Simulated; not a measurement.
**Ga2SiS: further runs on a relaxed guess**

The task, for Ga2SiS: see whether it has a gap, which orbitals make up the states near it and how charge is shared, tighten the relaxation, compute its phonons and get the carriers' masses.

Computed with an electronic-structure code (DFT PBE, scalar-relativistic, plane waves, PAW, unless a step's input says otherwise).

## Step 1: The system as given

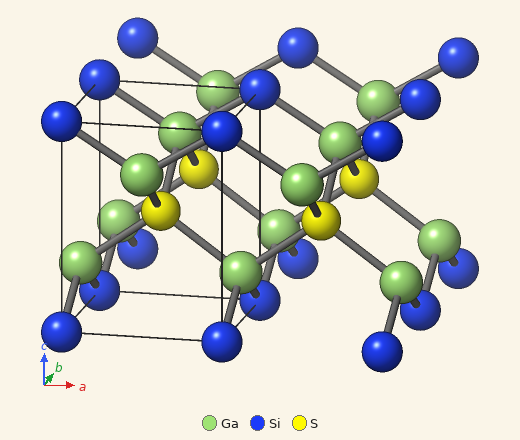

The starting structure, seen slightly off an axis (gallium green, silicon blue, sulfur yellow). 2×2×1 cells are drawn. Atoms on the faces are drawn again on the opposite ones.

Structure file:

```xyz
4
Lattice="4.0752 0.0000 0.0000 0.0000 4.0752 0.0000 0.0000 0.0000 5.3940" Properties=species:S:1:pos:R:3 pbc="T T T"
Ga    0.0000    2.0376    1.2432
Ga    2.0376    0.0000    4.1508
Si    0.0000    0.0000    0.0000
S     2.0376    2.0376    2.6970
```

The cell was relaxed beforehand at this level, from a database cell with other species swapped in; it is a trial structure. At a tolerance of 0.02 Å it has space group P-4m2 (No. 115); it has 22.40 Å³/atom, an uncorrected energy of -0.25 eV/atom over the elements.

## Step 2: Bands, states and charges

input.yaml

```yaml
crystal:
  lattice:
    - [4.0752435439, 0.0, 0.0]
    - [0.0, 4.0752435439, 0.0]
    - [0.0, 0.0, 5.3939575561]
  atoms:
    - { symbol: Ga, position: [0.0, 0.5, 0.2304802266] }
    - { symbol: Ga, position: [0.5, 0.0, 0.7695197734] }
    - { symbol: Si, position: [0.0, 0.0, 0.0] }
    - { symbol: S, position: [0.5, 0.5, 0.5] }
basis:
  ecutwfc: 420
kpoints:
  mp_grid: { grid: [10, 10, 8] }
  band_path:
    path:
      - [[0.0, 0.0, 0.0], [0.0, 0.5, 0.0], [0.5, 0.5, 0.0], [0.0, 0.0, 0.0], [0.0, 0.0, 0.5], [0.0, 0.5, 0.5], [0.5, 0.5, 0.5], [0.0, 0.0, 0.5]]
      - [[0.0, 0.5, 0.0], [0.0, 0.5, 0.5]]
      - [[0.5, 0.5, 0.0], [0.5, 0.5, 0.5]]
    npoints: 14
hamiltonian:
  xc: pbe
scf:
  occupations: { method: gaussian, width: 0.02 }
  n_extra_bands: 10
output:
  forces: true
  stress: true
  eigenvalues: true
  populations: true
  dos: { projected: true, de: 0.02, nscf_kmesh: { grid: [15, 15, 12] } }
  bader: true
```

Command:

```console
$ dft run input.yaml --threads 1 --pin off --max-ram 2560MiB --backend cpu --events-out ev --progress --plain --runs-dir out
```

The program printed:

```text
Warning: RAYON_NUM_THREADS=1 ignored (pool sized by the plan → 1); use --threads N
scf.n_extra_bands = 10 over 18 filled bands (N_el = 36.0): the run solves 28 bands
Engine: dft, x86_64-unknown-linux-gnu
Pseudopotentials: kind: paw
Pseudopotential: Ga, paw, valence charge 13, recommended cutoff 420 eV (normal), Ga.paw
Pseudopotential: Si, paw, valence charge 4, recommended cutoff 420 eV (normal), Si.paw
Pseudopotential: S, paw, valence charge 6, recommended cutoff 420 eV (normal), S.paw
Functional definition: PBE
  parameter kappa = 0.804
  parameter beta = 0.06672455060314922
  exchange = pbe_x(kappa = kappa, mu = beta*pi^2/3)
  correlation = pbe_c(beta = beta)
Crystal: 4 atoms, lattice volume = 89.581 Å³
Basis set: ecut = 420 eV, 1771 PW (Γ), exchange–correlation on 60×60×80 points (8 copies of the dense FFT grid, shifted against one another)
Bands: 28, of which v1, the nominal top of the filled ones, is band 18 counted from 1 (17 counted from 0)
Symmetry: 8 space group operations
Space group: P-4m2 (ITA 115), of the structure as read, at distance tolerance 4.5e-5 Å
k-points: 105 of 800 (time reversal used)
Non-local potential: Ga, projectors of the file, l = 0: 2, l = 1: 2, l = 2: 3, l = 3: 1
Non-local potential: Si, projectors of the file, l = 0: 2, l = 1: 2, l = 2: 2
Non-local potential: S, projectors of the file, l = 0: 2, l = 1: 2, l = 2: 2
PAW form: soft (Blöchl's): semilocal exchange-correlation on the pseudo side does not see the compensation charge
PAW one-centre angular grid: Ga, 590 points (default); XC on 64 Gauss nodes
PAW one-centre angular grid: Si, 110 points (default); XC on 64 Gauss nodes
PAW one-centre angular grid: S, 110 points (default); XC on 64 Gauss nodes
Initial density: superposition of atomic densities (neutral atoms: chi_scale 0, normalization atom), corrected by the library's trained network
Initial wavefunctions: pseudopotential atomic-orbital guess
Functional: x = pbe(κ = 0.804, μ = 0.2195149727645171), c = pbe(β = 0.06672455060314922)
SCF iter   1: F=—  HF=-9104.894809 eV  |F-HF|=—  |Δ(HF+E_count)|=         —  Δρ=2.03e-3  dr2=1.11e-2  ethr=1.77e-3  ⟨swp⟩=6.2  Hψ=14732  notcnv=0  defer=27
preconditioner: auto → Resta (q_TF=auto, 2.344 Å⁻¹)  ε∞=3.2  [insulator: Δε(μ)=0.394 eV  Ē_g=16.008 eV  σ=0.020 eV  W_gap=1.00  n_scr=20 (ndim 8)  ℏωp=23.5 eV  f_vac=0.018  D(μ)=0.00/eV (n_scr^D=0)  ε∞_Penn≈3.2]
SCF iter   2: F=—  HF=-9104.890782 eV  |F-HF|=—  |Δ(HF+E_count)|=   4.03e-3  Δρ=1.09e-3  dr2=1.78e-3  ethr=3.08e-5  ⟨swp⟩=3.0  Hψ=5962  notcnv=0  defer=354
SCF iter   3: F=—  HF=-9104.890514 eV  |F-HF|=—  |Δ(HF+E_count)|=   2.68e-4  Δρ=4.69e-4  dr2=1.69e-4  ethr=4.95e-6  ⟨swp⟩=2.0  Hψ=5172  notcnv=0  defer=354
SCF iter   4: F=—  HF=-9104.890382 eV  |F-HF|=—  |Δ(HF+E_count)|=   1.32e-4  Δρ=2.19e-4  dr2=5.12e-5  ethr=4.69e-7  ⟨swp⟩=2.2  Hψ=3994  notcnv=0  defer=354
SCF iter   5: F=—  HF=-9104.890481 eV  |F-HF|=—  |Δ(HF+E_count)|=   1.00e-4  Δρ=6.02e-5  dr2=4.08e-6  ethr=1.42e-7  ⟨swp⟩=3.0  Hψ=4639  notcnv=0  defer=354
SCF iter   6: F=—  HF=-9104.890485 eV  |F-HF|=—  |Δ(HF+E_count)|=   3.34e-6  Δρ=1.91e-5  dr2=2.14e-7  ethr=1.13e-8  ⟨swp⟩=2.0  Hψ=4476  notcnv=0  defer=354
SCF iter   7: F=-9104.890485 eV  HF=-9104.890485 eV  |F-HF|=7.65e-9  |Δ(HF+E_count)|=   1.30e-7  Δρ=4.44e-6  dr2=2.11e-8  ethr=2.78e-10  ⟨swp⟩=9.3  Hψ=15005  notcnv=0
SCF 1 converged in 7 iterations: F = -9104.890485 eV  dr2 = 2.11e-8
NSCF: frozen V_eff on 129 k-points
NSCF: frozen V_eff on 252 k-points
SCF converged after 7 iterations
Free energy (F): -9104.890485 eV
Harris-Foulkes:  -9104.890485 eV  (|F-HF|=7.65e-9)
Internal energy: -9104.890485 eV  (E = F + TS)
E sigma→0 (E₀):  -9104.890485 eV
Fermi energy:    6.245592 eV
--- Per-component energies (eV) ---
  E_band       = -156.983147
  E_kinetic    = 375.534294
  E_local      = -4548.799674  (includes V_loc(G=0)·N_el)
  E_nonlocal   = 902.712044
  E_hartree    = 2094.412291
  E_xc         = -289.243106
  E_vxc        = -248.336584  (∫ρ·V_xc dr)
  E_paw        = -5088.994909  (= ΣΔE_a)
  E_vpaw       = -826.920951  (= ΣTr[D̂ρ^β])
  E_aug_tail   = -0.000236  (compensation charges beyond the density's cutoff)
  E_ewald      = -2550.511189
  E_smearing   = -0.000000  (= −TS)
  E_closure    = 0.000000  (closes the sum)
  Σ components = -9104.890485   (vs F -9104.890485, Δ=0.00e0)
--- Forces (eV/Å), atoms counted from 1 ---
  atom   1  Ga     0.00000000     0.00000000    -0.00056667
  atom   2  Ga     0.00000000     0.00000000     0.00056667
  atom   3  Si    -0.00000000     0.00000000     0.00000000
  atom   4  S     -0.00000000     0.00000000     0.00000000
  max |Σ_I F_I| component: 3.47e-17 eV/Å
--- Stress (GPa, compression-positive) ---
       -0.011936       0.000000      -0.000000
        0.000000      -0.011936       0.000000
       -0.000000       0.000000      -0.010794
  P = ⅓ Tr σ = -0.0116 GPa (-0.116 kbar)
--- Band table (eV; the first three rows and the last of 105) ---
  k-point 0: bands = ["-8.7221", "-8.6123", "-8.6123", "-8.5999", "-8.5261", "-8.5238", "-8.5238", "-8.5117", "-8.4889", "-8.4673", "-7.4387", "-2.5916", "-0.3227", "2.6109", "2.6109", "5.2754", "6.0723", "6.0723", "6.4861", "8.0047", "8.3959", "9.6399", "9.7920", "9.7920", "14.1500", "14.9516", "15.8972", "15.9614"]
  k-point 1: bands = ["-8.7198", "-8.6114", "-8.6114", "-8.6011", "-8.5283", "-8.5249", "-8.5249", "-8.5121", "-8.4882", "-8.4679", "-7.4185", "-2.7647", "-0.0540", "2.6462", "2.6462", "4.8783", "5.9362", "5.9362", "6.6274", "8.2158", "8.5499", "9.5033", "9.9961", "9.9961", "14.4837", "15.0171", "15.4450", "15.4701"]
  k-point 2: bands = ["-8.7140", "-8.6093", "-8.6093", "-8.6046", "-8.5332", "-8.5275", "-8.5275", "-8.5129", "-8.4865", "-8.4696", "-7.3685", "-3.1003", "0.5731", "2.7386", "2.7386", "4.0914", "5.6313", "5.6313", "6.8600", "8.5087", "8.7342", "9.5890", "10.5049", "10.5049", "14.4618", "14.5890", "14.5890", "15.0779"]
  k-point 104: bands = ["-8.8269", "-8.6072", "-8.5847", "-8.5680", "-8.5680", "-8.5167", "-8.4961", "-8.4961", "-8.4788", "-8.4788", "-6.5004", "-0.6291", "-0.4661", "-0.4661", "1.7913", "2.5715", "2.5715", "3.8514", "9.3721", "10.1244", "10.1244", "11.1319", "12.3295", "12.5491", "12.5491", "13.5411", "16.3220", "16.3220"]
--- Löwdin populations: 4 sites ---
  site symbol       q [e]
     0     Ga     12.8910
     1     Ga     12.8910
     2     Si      4.0566
     3      S      6.0657
  spilling = 0.002660 (of n_electrons = 36.000000)
--- Bader charges: 4 sites ---
  site symbol  charge [e]  shift [e]
     0     Ga      0.5542     0.0018
     1     Ga      0.5542     0.0018
     2     Si     -0.2185     0.0038
     3      S     -0.8900     0.0003
  estimated error of the sums over rays = 5.1e-4 e
```

Run time: 5.8 min. Hardware: 1 thread of Intel Xeon at 2.50GHz (Skylake/Cascade Lake), shared host; peak memory 0.65 GiB.

Per atom:

| atom | Löwdin electrons | Bader charge (e) | Bader volume (Å³) |
| --- | --- | --- | --- |
| Ga1 | 12.89 | +0.55 | 18.7 |
| Ga2 | 12.89 | +0.55 | 18.7 |
| Si3 | 4.06 | -0.22 | 24.3 |
| S4 | 6.07 | -0.89 | 27.9 |

bands.tsv at the labelled points (eV, zero at the valence-band top; the bands nearest the gap):

```
point  band 15  band 16  band 17  band 18  band 19  band 20  band 21  band 22
    Γ    -3.46    -0.80     0.00     0.00     0.41     1.93     2.32     3.57
    X    -3.69    -2.97    -2.56    -0.31     1.84     3.19     4.64     4.66
    M    -3.74    -2.64    -2.64    -1.24     0.80     1.82     1.82     2.82
    Γ    -3.46    -0.80     0.00     0.00     0.41     1.93     2.32     3.57
    Z    -3.18    -3.18    -0.85    -0.85     1.35     1.66     3.61     4.01
    R    -2.91    -1.91    -0.66    -0.18     0.35     2.39     3.77     4.40
    A    -4.28    -3.50    -3.50    -2.22     3.30     4.05     4.05     5.06
    Z    -3.18    -3.18    -0.85    -0.85     1.35     1.66     3.61     4.01
    X    -3.69    -2.97    -2.56    -0.31     1.84     3.19     4.64     4.66
    R    -2.91    -1.91    -0.66    -0.18     0.35     2.39     3.77     4.40
    M    -3.74    -2.64    -2.64    -1.24     0.80     1.82     1.82     2.82
    A    -4.28    -3.50    -3.50    -2.22     3.30     4.05     4.05     5.06
```

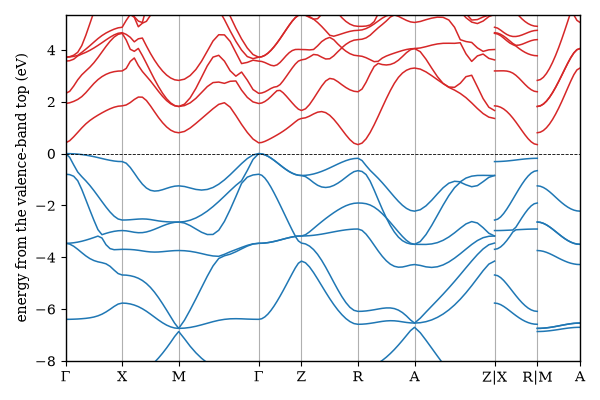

Bands along the path; filled bands blue, empty bands red. Deeper bands lie below the window drawn.

States per cell in windows of 1 eV, from dos.tsv and pdos.tsv (zero at the valence-band top):

| from | to | total | Ga 4s | Ga 4p | Si 3s | Si 3p | S 3p |
| --- | --- | --- | --- | --- | --- | --- | --- |
| -8 | -7 | 0.34 | 0.09 | 0.08 | 0.12 | 0.02 | 0.03 |
| -7 | -6 | 1.69 | 0.75 | 0.11 | 0.03 | 0.30 | 0.45 |
| -6 | -5 | 1.15 | 0.28 | 0.21 | 0.14 | 0.13 | 0.34 |
| -5 | -4 | 1.28 | 0.12 | 0.30 | 0.11 | 0.07 | 0.65 |
| -4 | -3 | 2.30 | 0.07 | 0.54 | 0.04 | 0.22 | 1.39 |
| -3 | -2 | 2.22 | 0.22 | 0.53 | 0.04 | 0.53 | 0.86 |
| -2 | -1 | 1.92 | 0.09 | 0.57 | 0.03 | 0.80 | 0.38 |
| -1 | 0 | 1.45 | 0.03 | 0.46 | 0.01 | 0.72 | 0.20 |
| 0 | 1 | 0.13 | 0.03 | 0.06 | 0.00 | 0.01 | 0.01 |
| 1 | 2 | 1.53 | 0.36 | 0.63 | 0.01 | 0.08 | 0.26 |
| 2 | 3 | 1.53 | 0.31 | 0.47 | 0.09 | 0.27 | 0.16 |
| 3 | 4 | 2.99 | 0.37 | 1.31 | 0.17 | 0.39 | 0.32 |
| 4 | 5 | 2.55 | 0.10 | 1.43 | 0.10 | 0.25 | 0.25 |
| 5 | 6 | 2.61 | 0.08 | 1.17 | 0.11 | 0.38 | 0.17 |

A further 24 or so states lie below the table's range.

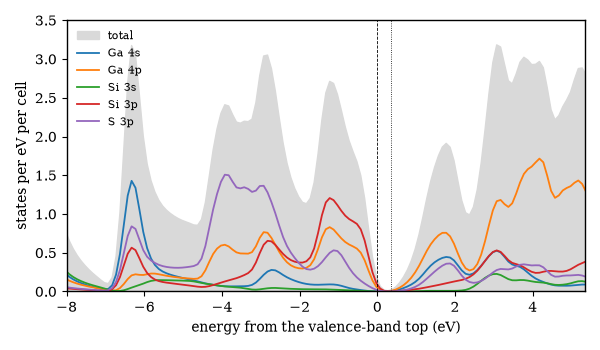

Total and projected density of states, smoothed over about 0.40 eV. The dotted line marks the lowest empty level found on the path.

## Step 3: A stricter relaxation, on the response runs' mesh and smearing

input.yaml

```yaml
crystal:
  lattice:
    - [4.0752435439, 0.0, 0.0]
    - [0.0, 4.0752435439, 0.0]
    - [0.0, 0.0, 5.3939575561]
  atoms:
    - { symbol: Ga, position: [0.0, 0.5, 0.2304802266] }
    - { symbol: Ga, position: [0.5, 0.0, 0.7695197734] }
    - { symbol: Si, position: [0.0, 0.0, 0.0] }
    - { symbol: S, position: [0.5, 0.5, 0.5] }
basis:
  ecutwfc: 420
kpoints:
  mp_grid: { grid: [10, 10, 8] }
hamiltonian:
  xc: pbe
scf:
  occupations: { method: fixed }
output:
  forces: true
  stress: true
  eigenvalues: true
  write_density: true
  write_potential: true
  elf: true
  volumetric_format: npy
relax:
  adjacent_minimum: "off"
  f_tol: 0.001
  max_steps: 60
  cell: { stress_tol: 0.01 }
```

Command:

```console
$ dft run input.yaml --threads 1 --pin off --max-ram 2560MiB --backend cpu --events-out ev --progress --plain --runs-dir out
```

The program printed, shortened:

```text
Warning: RAYON_NUM_THREADS=1 ignored (pool sized by the plan → 1); use --threads N
[...]
[... 5 set-up lines as earlier in the session ...]
[...]
Crystal: 4 atoms, lattice volume = 89.581 Å³
Basis set: ecut = 420 eV, 1771 PW (Γ), exchange–correlation on 60×60×80 points (8 copies of the dense FFT grid, shifted against one another)
Bands: 22, of which v1, the nominal top of the filled ones, is band 18 counted from 1 (17 counted from 0)
[... 2 set-up lines as earlier in the session ...]
k-points: 105 of 800 (time reversal used)
[...]
  atom   4  S     -0.00000000    -0.00000000     0.00000000
[...]
--- Stress (GPa, compression-positive) ---
       -0.003386      -0.000000       0.000000
       -0.000000      -0.003386       0.000000
        0.000000       0.000000      -0.002669
  P = ⅓ Tr σ = -0.0031 GPa (-0.031 kbar)
--- Band table (eV; the first three rows and the last of 105) ---
[... band rows left out ...]
[...]
--- Relaxed structure (2 steps of the walk, 2 accepted, 1 SCFs on fresh bases) ---
  F+E_penalty+E_count = -9104.89048655 eV   max|allowed force component| = 2.734e-5 eV/Å   (the final SCF, on the basis selected at the relaxed cell)
  cell:  # Å, volume = 89.5687 Å³
    - [4.07507566773638, 0.0, 1.4032847978072507e-33]
    - [0.0, 4.07507566773638, 0.0]
    - [1.857375775693866e-33, 0.0, 5.393674322975328]
  atoms:
    - { symbol: Ga, position: [-7.975000134699216e-35, 0.5, 0.23047540196996258] }
    - { symbol: Ga, position: [0.5, 0.0, 0.7695245980300376] }
    - { symbol: Si, position: [2.658333378233072e-35, 0.0, 1.0295115178936058e-84] }
    - { symbol: S, position: [0.5, 0.5, 0.5000000000000001] }
```

Wall time 2.8 min (1 thread of Intel Xeon at 2.50GHz (Skylake/Cascade Lake), shared host); peak memory 0.48 GiB.

Step by step:

| step | E - E(step 1) (eV/cell) | largest force component (eV/Å) | pressure (GPa) | volume (Å³) |
| --- | --- | --- | --- | --- |
| 1 | 0.0000 | 0.0006 | -0.01 | 89.58 |
| 2 | 0.0000 | 0.0000 | 0.00 | 89.57 |
| 3 | 0.0000 | 0.0000 | 0.00 | 89.57 |

Step 1 is the start. Step 3 repeats the geometry before it on a plane-wave basis chosen anew for that cell, so its energy need not be comparable with the rows above.

|  | before | after | change |
| --- | --- | --- | --- |
| a (Å) | 4.075 | 4.075 | 0.0 % |
| b (Å) | 4.075 | 4.075 | 0.0 % |
| c (Å) | 5.394 | 5.394 | 0.0 % |
| volume (Å³/atom) | 22.40 | 22.39 | 0.0 % |
| shortest distance (Å) | 2.387 | 2.387 | 0.0 % |
| space group (0.01 Å) | P-4m2 | P-4m2 | same |

Forces and stress were held to the start's 8 operations: a distortion of lower symmetry was not tested.

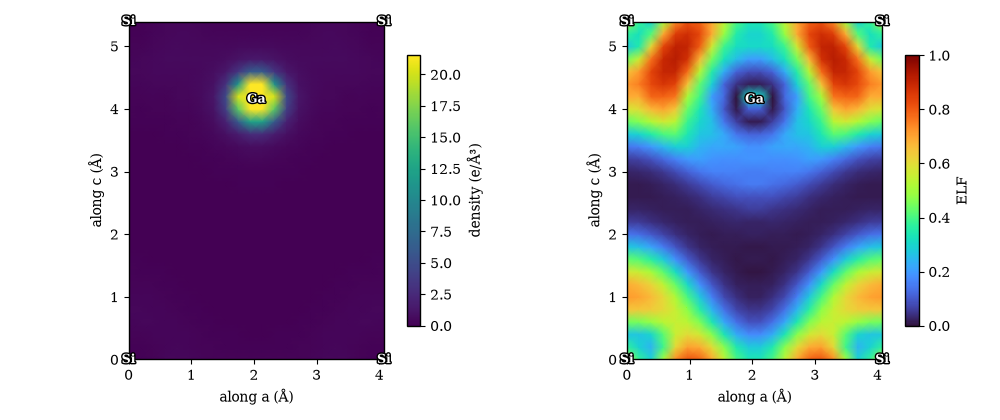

Density (left) and ELF (right) in a lattice plane of the grid's cell (edges 4.08 and 5.39 Å, at 0.000 of the third edge), which holds Ga and Si. Only atoms in the plane are labelled; the density scale stops at 21.53 e/Å³. Both are smooth fields of the valence electrons: close to the nuclei they are not physical.

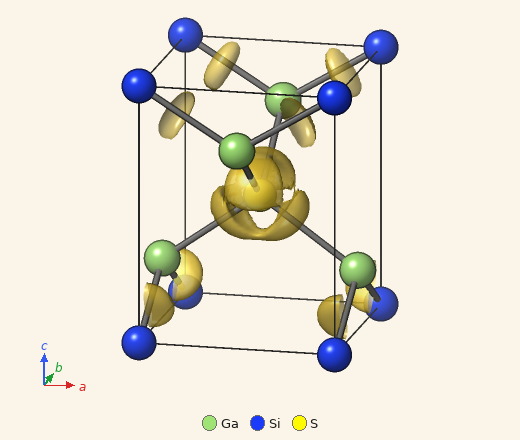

Surface of ELF = 0.84, drawn in one cell.

Maxima of ELF outside the ion cores: 0.92 on the Si–Ga line, 1.0 Å from Si; 0.90 on the S–Ga line, 0.8 Å from S.

## Step 4: Force constants and dispersion

input.yaml

```yaml
crystal:
  lattice:
    - [4.0750756677, 0.0, 0.0]
    - [0.0, 4.0750756677, 0.0]
    - [0.0, 0.0, 5.393674323]
  atoms:
    - { symbol: Ga, position: [0.0, 0.5, 0.230475402] }
    - { symbol: Ga, position: [0.5, 0.0, 0.769524598] }
    - { symbol: Si, position: [0.0, 0.0, 0.0] }
    - { symbol: S, position: [0.5, 0.5, 0.5] }
basis:
  ecutwfc: 420
kpoints:
  mp_grid: { grid: [10, 10, 8] }
hamiltonian:
  xc: pbe
scf:
  occupations: { method: fixed }
output:
  eigenvalues: true
phonons:
  method: dfpt
  dielectric: true
  rigid_motions: translations
  eigenvectors: true
  qmesh: [2, 2, 1]
  temperatures: { t_max: 1000, t_step: 100 }
  qpath:
    path:
      - [[0.0, 0.0, 0.0], [0.0, 0.5, 0.0], [0.5, 0.5, 0.0], [0.0, 0.0, 0.0], [0.0, 0.0, 0.5], [0.0, 0.5, 0.5], [0.5, 0.5, 0.5], [0.0, 0.0, 0.5]]
      - [[0.0, 0.5, 0.0], [0.0, 0.5, 0.5]]
      - [[0.5, 0.5, 0.0], [0.5, 0.5, 0.5]]
    npoints: 8
```

Command:

```console
$ dft run input.yaml --threads 1 --pin off --max-ram 2560MiB --backend cpu --events-out ev --progress --plain --runs-dir out
```

The program printed:

```text
Warning: phonons: the dynamical matrix that this run interpolates holds no multipole term above the dipole-dipole one, and a site of this crystal is no centre of inversion, so its interpolated transverse optical and acoustic branches and sound speeds can stay off near Gamma, and the density of states and the thermodynamics with them. What a run solves at a wave vector of phonons.qpoints, Gamma apart, where the deck admits one, is free of this, and under fd what a larger phonons.supercell samples
Warning: RAYON_NUM_THREADS=1 ignored (pool sized by the plan → 1); use --threads N
[... 10 set-up lines as earlier in the session ...]
Crystal: 4 atoms, lattice volume = 89.569 Å³
Basis set: ecut = 420 eV, 1771 PW (Γ), exchange–correlation on 60×60×80 points (8 copies of the dense FFT grid, shifted against one another)
Bands: 22, of which v1, the nominal top of the filled ones, is band 18 counted from 1 (17 counted from 0)
[... 1 set-up line as earlier in the session ...]
k-points: 404 of 800 (irreducible under 1 space group operation, time reversal used)
[... 10 set-up lines as earlier in the session ...]
SCF iter   1: F=—  HF=-9104.895232 eV  |F-HF|=—  |Δ(HF+E_count)|=         —  Δρ=1.95e-3  dr2=1.11e-2  ethr=1.77e-3  ⟨swp⟩=4.9  Hψ=36447  notcnv=0  defer=723
preconditioner: auto → Resta (q_TF=auto, 2.344 Å⁻¹)  ε∞=4.0  [insulator: Δε(μ)=0.394 eV  Ē_g=13.548 eV  n_scr=20 (ndim 8)  ℏωp=23.5 eV  f_vac=0.018  ε∞_Penn≈4.0]
SCF iter   2: F=—  HF=-9104.890906 eV  |F-HF|=—  |Δ(HF+E_count)|=   4.33e-3  Δρ=9.98e-4  dr2=2.08e-3  ethr=3.08e-5  ⟨swp⟩=3.2  Hψ=20038  notcnv=0  defer=803
SCF iter   3: F=—  HF=-9104.890612 eV  |F-HF|=—  |Δ(HF+E_count)|=   2.93e-4  Δρ=5.02e-4  dr2=1.84e-4  ethr=5.79e-6  ⟨swp⟩=2.3  Hψ=17116  notcnv=0  defer=803
SCF iter   4: F=—  HF=-9104.890466 eV  |F-HF|=—  |Δ(HF+E_count)|=   1.47e-4  Δρ=2.07e-4  dr2=5.12e-5  ethr=5.11e-7  ⟨swp⟩=2.2  Hψ=15845  notcnv=0  defer=787
SCF iter   5: F=—  HF=-9104.890485 eV  |F-HF|=—  |Δ(HF+E_count)|=   1.96e-5  Δρ=6.54e-5  dr2=5.36e-6  ethr=1.42e-7  ⟨swp⟩=2.5  Hψ=14262  notcnv=0  defer=4
SCF iter   6: F=—  HF=-9104.890490 eV  |F-HF|=—  |Δ(HF+E_count)|=   4.58e-6  Δρ=1.62e-5  dr2=2.13e-7  ethr=1.49e-8  ⟨swp⟩=2.0  Hψ=16160  notcnv=0
SCF iter   7: F=—  HF=-9104.890487 eV  |F-HF|=—  |Δ(HF+E_count)|=   3.30e-6  Δρ=3.22e-6  dr2=8.25e-9  ethr=5.91e-10  ⟨swp⟩=2.0  Hψ=16160  notcnv=0
SCF iter   8: F=—  HF=-9104.890487 eV  |F-HF|=—  |Δ(HF+E_count)|=   7.69e-9  Δρ=5.59e-7  dr2=4.73e-10  ethr=2.29e-11  ⟨swp⟩=2.1  Hψ=15232  notcnv=0
SCF iter   9: F=-9104.890487 eV  HF=-9104.890487 eV  |F-HF|=2.91e-11  |Δ(HF+E_count)|=  4.75e-10  Δρ=1.67e-7  dr2=4.19e-11  ethr=1.00e-12  ⟨swp⟩=7.3  Hψ=50955  notcnv=0
SCF 1 converged in 9 iterations: F = -9104.890487 eV  dr2 = 4.19e-11
NSCF: frozen V_eff on 8 k-points
DFPT response loops at Γ: preconditioner auto → Resta (q_TF=auto, 2.344 Å⁻¹)  ε∞=13.2 (no band partly filled); β = 1.00, the filter's whole step (`scf.mixing.beta` (0.50) is not read by the response loops at its default; to damp them type it under 1.00, their step now; it binds the ground state too); Broyden in place of MSR1
the response loops of the zone centre start from zero, take more passes and end by a threshold: the memory limit or budget leaves too little room for the subspace of the ground state's own states beside the solves, or none could be made (phonons.method)
```

It took 52 min on 1 thread of Intel Xeon at 2.50GHz (Skylake/Cascade Lake), shared host.

The run hit its time limit, so its numbers aren't used.

[end of part 1 of 2]
